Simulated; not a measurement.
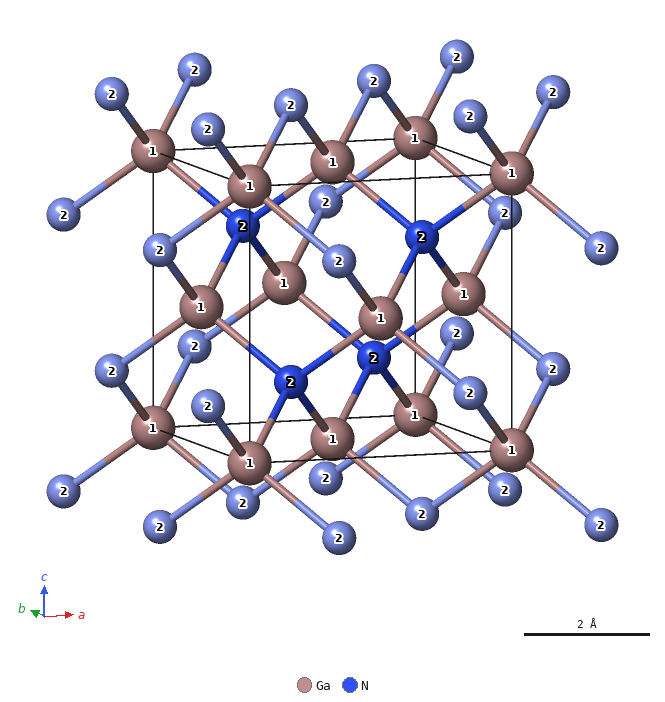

*The structure as given in the input (ball-and-stick view of the cell 4 times as large as that of the calculation, set on its symmetry axes, seen slightly off an axis; neighbours outside the cell are drawn fainter; atoms are numbered from 1 in the order of the input).*

GaN: single-point calculation

GaN (2 atoms in the cell), computed with DFT, PBEsol, plane waves, PAW, no spin polarisation.

The structure derives from a Materials Project entry. Figures and captions count atoms from 1; the log counts them from 0 in places.

What the program printed:
```
Engine: dft, x86_64-unknown-linux-gnu
Pseudopotentials: kind: paw
Pseudopotential: Ga, paw, valence charge 13, recommended cutoff 420 eV (normal), Ga.paw
Pseudopotential: N, paw, valence charge 5, recommended cutoff 420 eV (normal), N.paw
Functional definition: PBEsol
  exchange = pbesol_x
  correlation = pbesol_c
davidson cushion auto → on  (no smearing: the cushion is to keep the highest requested band from converging to the state above it; pin scf.eigensolver.cushion to override)
Crystal: 2 atoms, lattice volume = 22.517 Å³
Basis set: ecut = 420 eV, 459 PW (Γ), exchange–correlation on 48×48×48 points (8 copies of the dense FFT grid, shifted against one another)
Bands: 13, of which v1, the nominal top of the filled ones, is band 9 counted from 1 (8 counted from 0)
Symmetry: 1 space group operations
k-points: 504 of 1000 (time reversal used)
Non-local potential: Ga, projectors of the file, l = 0: 2, l = 1: 2, l = 2: 3, l = 3: 1
Non-local potential: N, projectors of the file, l = 0: 2, l = 1: 2, l = 2: 1
PAW form: soft (Blöchl's): semilocal exchange-correlation on the pseudo side does not see the compensation charge
PAW frozen core: Ga, regenerated for the run's functional, and the local potential with it (the file was generated under x = pbe(κ = 0.804, μ = 0.2195149727645171), c = pbe(β = 0.06672455060314922))
PAW frozen core: N, regenerated for the run's functional, and the local potential with it (the file was generated under x = pbe(κ = 0.804, μ = 0.2195149727645171), c = pbe(β = 0.06672455060314922))
PAW one-centre angular grid: Ga, 590 points (default); XC on 64 Gauss nodes
PAW one-centre angular grid: N, 110 points (default); XC on 64 Gauss nodes
Initial density: superposition of atomic densities (neutral atoms: chi_scale 0, normalization atom), corrected by the library's trained network
Initial wavefunctions: pseudopotential atomic-orbital guess
Functional: x = pbesol(κ = 0.804, μ = 0.12345679012345678), c = pbesol(β = 0.046)
SCF iter   1: F=—  HF=-4122.842896 eV  |F-HF|=—  |Δ(HF+E_count)|=         —  Δρ=1.21e-2  dr2=3.20e-2  ethr=1.77e-3  ⟨swp⟩=5.8  Hψ=30581  notcnv=0
preconditioner: auto → none  [insulator: Δε(μ)=1.675 eV  Ē_g=18.751 eV  n_scr=8 (ndim 8)  ℏωp=33.2 eV  f_vac=0.000  ε∞_Penn≈4.1]
SCF iter   2: F=—  HF=-4122.835092 eV  |F-HF|=—  |Δ(HF+E_count)|=   7.80e-3  Δρ=5.07e-3  dr2=5.26e-3  ethr=1.78e-4  ⟨swp⟩=3.0  Hψ=18034  notcnv=0
iter 3 solved again at ethr=2.17e-7 eV; its pass at ethr=2.92e-5 eV (dr2=3.91e-5 eV) is discarded
SCF iter   3: F=—  HF=-4122.833574 eV  |F-HF|=—  |Δ(HF+E_count)|=   1.52e-3  Δρ=5.36e-4  dr2=4.17e-5  ethr=2.17e-7  ⟨swp⟩=4.2  Hψ=37178  notcnv=0
automatic band count: iteration 3 solves 12 bands in place of 13: the levels show a gap, and the empty bands left out lie too high to hold charge; the band table lists the bands solved (type scf.n_extra_bands for more)
SCF iter   4: F=—  HF=-4122.833574 eV  |F-HF|=—  |Δ(HF+E_count)|=   2.16e-8  Δρ=2.83e-4  dr2=7.83e-6  ethr=2.17e-7  ⟨swp⟩=2.0  Hψ=14112  notcnv=0
SCF iter   5: F=—  HF=-4122.833577 eV  |F-HF|=—  |Δ(HF+E_count)|=   3.03e-6  Δρ=4.08e-5  dr2=1.46e-7  ethr=4.35e-8  ⟨swp⟩=3.0  Hψ=15495  notcnv=0
SCF iter   6: F=-4122.833577 eV  HF=-4122.833577 eV  |F-HF|=2.68e-8  |Δ(HF+E_count)|=   2.04e-7  Δρ=1.33e-5  dr2=1.98e-8  ethr=8.14e-10  ⟨swp⟩=4.0  Hψ=22675  notcnv=0
SCF 1 converged in 6 iterations: F = -4122.833577 eV  dr2 = 1.98e-8
  Residual-converged pass: ⟨swp⟩=2.0  Hψ=12602  notcnv=0  max |occ|·‖R‖ = 6.4e-6 eV (tolerance 6.7e-6 eV)  dr2=1.99e-8  dr2_onsite=1.49e-8  max |Δocc| = 0.0e0
  greatest PAW one-centre occupation: 0.995 electrons in one spin orbital (limit 2), on the Ga atom at site 0 (counted from 0), in its partial waves of l = 2
```

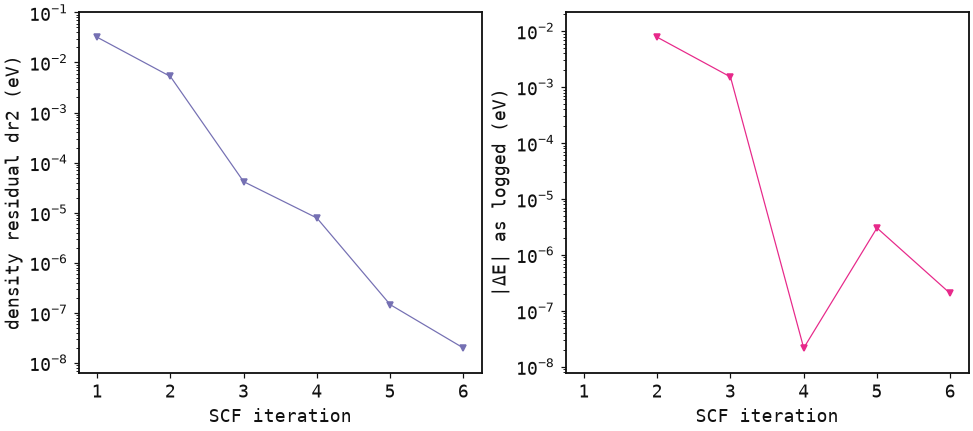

*Convergence of the self-consistent field: density residual dr2 and size of the energy change against the SCF iteration.*

The residual falls at every step.

```
SCF converged after 6 iterations
Free energy (F): -4122.833577 eV
Harris-Foulkes:  -4122.833577 eV  (|F-HF|=2.68e-8)
Internal energy: -4122.833577 eV  (E = F + TS)
E sigma→0 (E₀):  -4122.833577 eV
Fermi energy:    9.760045 eV
--- Per-component energies (eV) ---
  E_band       = -4.239070
  E_kinetic    = 247.117962
  E_local      = -1937.111111  (includes V_loc(G=0)·N_el)
  E_nonlocal   = 475.461314
  E_hartree    = 890.627295
  E_xc         = -127.877347
  E_vxc        = -134.101655  (∫ρ·V_xc dr)
  E_paw        = -2075.844626  (= ΣΔE_a)
  E_vpaw       = -436.852754  (= ΣTr[D̂ρ^β])
  E_aug_tail   = 0.000102  (compensation charges beyond the density's cutoff)
  E_ewald      = -1596.098243
  E_core_change = 0.891077  (= ΣΔE_core)
  E_smearing   = -0.000000  (= −TS)
  E_closure    = -0.000000  (closes the sum)
  Σ components = -4122.833577   (vs F -4122.833577, Δ=0.00e0)
--- Forces (eV/Å), atoms counted from 1 ---
  atom   1  Ga    -0.00000011    -0.00000021    -0.00000003
  atom   2  N     -0.00000002    -0.00000008    -0.00000001
  max |Σ_I F_I| component: 2.87e-7 eV/Å
--- Stress (GPa, compression-positive) ---
        1.999903      -0.000000       0.000000
       -0.000000       1.999904       0.000000
        0.000000       0.000000       1.999904
  P = ⅓ Tr σ = 1.9999 GPa (19.999 kbar)
--- Band table (eV; the first three rows and the last of 504) ---
  k-point 0: bands = ["-6.3066", "-3.7383", "-3.7383", "-3.7383", "-3.4014", "-3.4014", "9.7600", "9.7600", "9.7600", "11.5285", "20.0632", "20.0632"]
  k-point 1: bands = ["-6.1916", "-3.7240", "-3.7240", "-3.7007", "-3.4028", "-3.4028", "8.6536", "9.6504", "9.6504", "12.3815", "19.5604", "20.2311"]
  k-point 2: bands = ["-5.9004", "-3.6908", "-3.6908", "-3.5399", "-3.4017", "-3.4017", "6.8109", "9.3802", "9.3802", "13.4572", "18.7768", "20.4969"]
  k-point 503: bands = ["-5.3464", "-3.6466", "-3.6466", "-3.3522", "-3.3522", "-2.1208", "2.5421", "8.7622", "8.7622", "14.4243", "18.4619", "20.0950"]
```

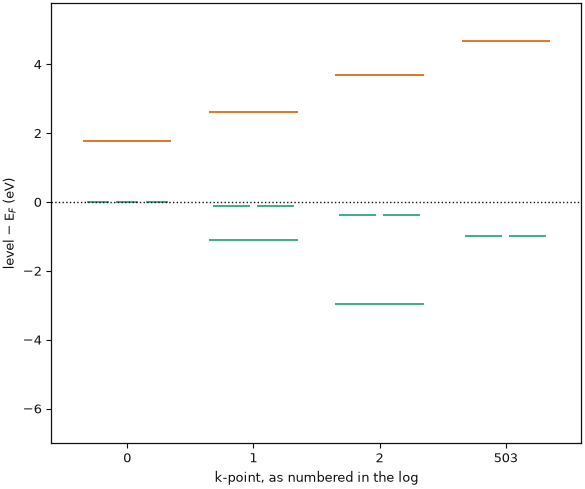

*Kohn–Sham levels near the Fermi level (dotted) at the few k-points that the log prints; levels within 0.02 eV of each other stand side by side.*

Among these points the highest filled and lowest empty levels are 1.77 eV apart, which is the gap on the mesh.

This output came from the following input.

The input:
```yaml
crystal:
  lattice:
    - [0.0, 2.2412690756, 2.2412690756]
    - [2.2412690756, 0.0, 2.2412690756]
    - [2.2412690756, 2.2412690756, 0.0]
  atoms:
    - { symbol: Ga, position: [0.0, 0.0, 0.0] }
    - { symbol: "N", position: [0.75, 0.75, 0.75] }
  symmetry: { detect: false }
basis:
  ecutwfc: 420
kpoints:
  mp_grid: { grid: [10, 10, 10] }
hamiltonian:
  xc: pbesol
scf:
  occupations: { method: fixed }
  eigensolver: { kind: davidson }
output:
  forces: true
  eigenvalues: true
  stress: true
```

Launch command:
```bash
dft run input.yaml --threads 1 --pin off --max-ram 3072MiB --backend cpu --events-out ev --progress --plain --runs-dir out
```

Key numbers:

```csv
quantity,value
outcome,converged
space group (tolerance 0.01 Å),F-43m (216)
electrons treated,18
free energy,−4122.8336 eV
Fermi energy,9.760 eV
gap on the k-point mesh,1.77 eV
pressure,2.00 GPa
largest force (length of the vector),under 0.001 eV/Å
hardware,"1 thread of Intel Xeon @ 2.50GHz (Skylake/Cascade Lake), 189 GiB of memory available, shared host"
wall time,44 s
peak memory,0.41 GiB
```

Remarks:

Settings chosen away from the usual ones: crystal.symmetry set to {"detect": false}; scf.eigensolver.kind set to davidson.
